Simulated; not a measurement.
# GdRh₂: magnetic order against temperature

GdRh₂ in the cubic space group Fd3̄m, a = 7.531 Å. Classical Heisenberg spins (432 of them), simulated by Monte Carlo with exchange couplings computed with LDA.

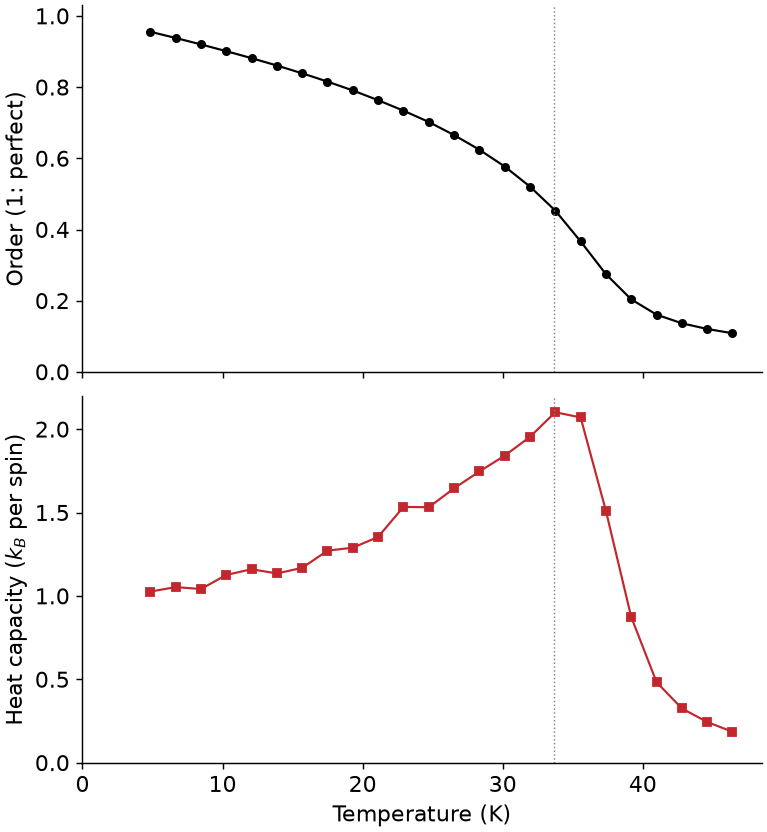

The heat capacity peaks near 34 K, where the ferromagnetic order breaks down. Mean-field theory with the same couplings puts the transition at 41 K, about 20 % higher, because it leaves out the fluctuations of neighbouring spins. Couplings and temperature belong to the order that was computed; the real material may order differently. Above the peak a little order remains because the simulated piece of crystal is finite, and the scatter of the points is statistical. Towards low temperature the heat capacity tends to one k_B per spin, not to zero: the spins are classical vectors.

The run says nothing on whether this crystal structure is the stable one.

Cost of the run (SCF, exchange couplings and bands, from a saved state, LDA, spin-polarised, GdRh2, 6 atoms, k-mesh 8×8×8, cutoff 420 eV): 5.1 min of wall time on 4 threads of Intel Xeon Platinum 8488C (Sapphire Rapids), shared host. The earlier runs whose files it reads are not counted.
